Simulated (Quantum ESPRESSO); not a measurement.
# Bands of AgCl along high-symmetry lines

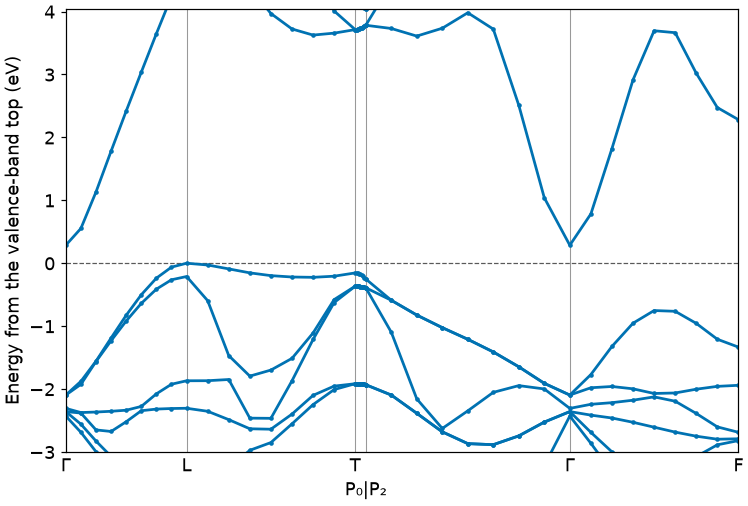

AgCl in the trigonal space group R3̄m, a = 4.669 Å and c = 5.503 Å. The bands below were taken from an LDA calculation by Quantum ESPRESSO (a plane-wave cutoff of 544 eV and 8 × 8 × 8 k-points). Dots are the computed points. Zero is the top of the valence band.

On the lines shown, the highest filled state is at L, the lowest empty one at Γ. That makes an indirect gap of 0.29 eV. Vertical transitions start at 2.38 eV, at Γ. LDA as a rule gives too small a gap, so the measured one is probably larger. Spin–orbit coupling isn't included. AgCl normally takes another structure (Fm3̄m).

Wall times in the study that this comes from, which may hold more runs than are used here (Quantum ESPRESSO's pw.x, LDA, AgCl, 2 atoms, cutoff 40 Ry), all on 4 MPI ranks of AMD EPYC 9R14 (Zen 4), shared host:

| run | k-mesh | wall time |
| --- | --- | --- |
| SCF | 8×8×8 | 3.9 s |
| bands at fixed density | – | 2.3 s |

Each time is that of one step. Some steps read the files of earlier runs, which need not all be listed here.

[This study's Quantum ESPRESSO runs used version 7.5.]
